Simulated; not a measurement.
**TiO2 (P4_2/mnm): projected density of states from a Python script**

A script is to give a projected density of states; the system is TiO2 (P4_2/mnm).

All numbers are computed with an electronic-structure code through its Python package. Level of theory: DFT PBE, plane waves, PAW.

**Experimental background.**

“Shallow Valence Band of Rutile GeO2 and P-type Doping”, 2020, arxiv:2011.08928 quotes, for a bulk crystal of TiO2 at 1.6 K: band gap 3.03 eV (direct).

How close the calculation comes is told below.

## 1. The structure

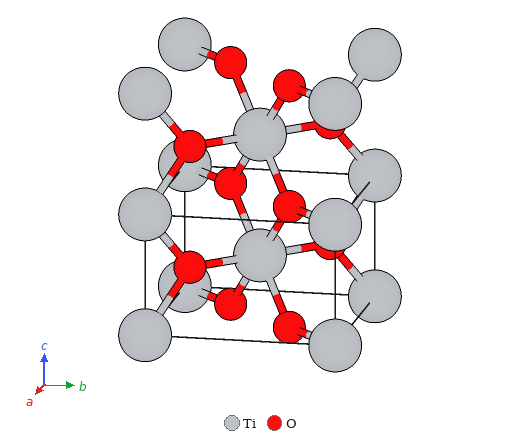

The structure that the script starts from, seen slightly off an axis (titanium light grey, oxygen red). 1×1×2 cells are drawn. Atoms on cell faces are repeated.

No structure file is read: the coordinates are typed or built in the script.

## 2. The code

Contents of pdos.py:

```python
"""Projected density of states of TiO2."""

import dft as az
import numpy as np

structure = (
    az.Lattice.from_parameters(4.5922, 4.5922, 2.9574, alpha=90, beta=90, gamma=90)
    .space_group(136, hermann_mauguin="P42/mnm")
    .atom("Ti", (0.0, 0.0, 0.0))
    .atom("O", (0.30496, 0.30496, 0.0))
)

setup = (
    structure.calculation()
    .kpoints(spacing=0.31)
    .occupations(az.OccupationsMethod.FIXED)
    .scf(extra_bands=18)
    .density_of_states(projected=True, method="smearing", broadening_width=0.15, energy_step=0.1)
)
done = setup.run(threads=1, pin="off")
summary = done.report

dos = done.density_of_states()
energy = np.asarray(dos.energies_ev) - dos.fermi_ev
curves = {}
for site in done.projected_density_of_states().sites:
    for shell in site.shells:
        weight = sum(np.sum(curve.g_bin_mean_per_ev, axis=0) for curve in shell.curves)
        name = f"{site.species} {shell.label}"
        curves[name] = curves.get(name, 0) + weight

step = energy[1] - energy[0]
windows = [(-6, -3), (-3, 0), (0, 6)]
print("states by shell in windows of E - E_F (eV):", windows)
for name, g in curves.items():
    print(f"{name:8s}", " ".join(f"{step * g[(energy >= a) & (energy < b)].sum():8.3f}" for a, b in windows))
filled = (energy < 0) & (energy > -6)
for name, g in curves.items():
    if g[filled].sum() * step > 0.5:
        print(f"centre of {name}: {np.average(energy[filled], weights=g[filled]):.2f} eV")
```

## 3. Running it

Command:

```console
> python pdos.py
```

Log:

```text
DeckWarning: basis.ecutwfc = 420 eV, auto-derived from the records' recommended cutoffs: set by Ti (normal level)
states by shell in windows of E - E_F (eV): [(-6, -3), (-3, 0), (0, 6)]
Ti 3S       0.071    0.018    0.010
Ti 4S       0.246    0.053    0.089
Ti 3P       0.076    0.085    0.009
Ti 3D       2.681    1.269   12.538
O 2S        0.084    0.085    0.429
O 2P        8.198   10.987    2.470
centre of Ti 3D: -3.51 eV
centre of O 2P: -2.77 eV
```

(Warnings from the package without file and line.)

It took 3.9 s on 1 thread of Arm Neoverse V1, shared host; peak memory 0.39 GiB.

Lines on the test bed's own set-up are left out of the output.

## 4. What the engine kept of the run

From the engine's report, whether the script printed it or not:

```tsv
item	value
SCF cycles in all	6
k-points solved	24
plane waves	1217
bands	42
valence electrons	48
free energy (eV)	-7277.27915
Fermi level (eV)	9.148
lowest empty less highest filled level on the mesh, by band count (eV)	1.898
```

## 5. Density of states

From dos.tsv among the run's results, states per cell in windows of 2 eV from the Fermi level (on a coarse mesh the curve is spiky, and it ends where the bands solved end):

```tsv
from	to	states
-10	-8	0.00
-8	-6	0.00
-6	-4	7.47
-4	-2	9.13
-2	0	7.40
0	2	0.31
2	4	11.31
4	6	4.19
6	8	4.21
```

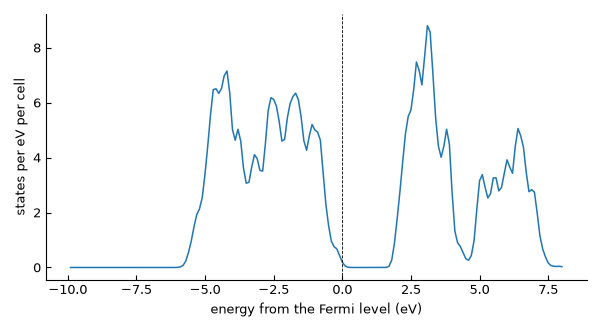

Density of states.

## 6. Summary of results

```
       quantity                               value
    free energy  -7277.2792 eV (-1212.8799 eV/atom)
gap on the mesh                             1.90 eV
```

In words: On the mesh the gap is 1.90 eV; the true edges may lie between its points. A measured gap of TiO2 is 3.03 eV (direct; 1.6 K; quoted in “Shallow Valence Band of Rutile GeO2 and P-type Doping”, 2020, arxiv:2011.08928); the calculated 1.90 eV misses it by -37.4 %. 3 values of this kind are on record in papers (3.02 to 3.05 eV); this one was drawn at random among those near their median. Semilocal functionals underestimate gaps, which is the main cause of such a shortfall; excitons and temperature, left out, lower measured gaps and so can't explain it. Notes:
- No spin polarisation was allowed.
- Along an axis with an odd division the mesh misses the point at one half; a gap read on a finite mesh is an upper bound on this functional's gap.
- The crystal has a gap of about 1.90 eV on the mesh; any density of states at or just above the Fermi level is the tail of the broadening.
- No functional is typed, so the default, PBE, holds.
- Curves are summed over the cell's atoms. Only shells that the potentials hold have channels, so projections don't add up to the total, least of all where a shell is missing (p of most metals); heights and places of peaks move with the mesh.
- The density of states is complete only as far up as bands were computed.
- A band centre counts only the states inside the window taken.
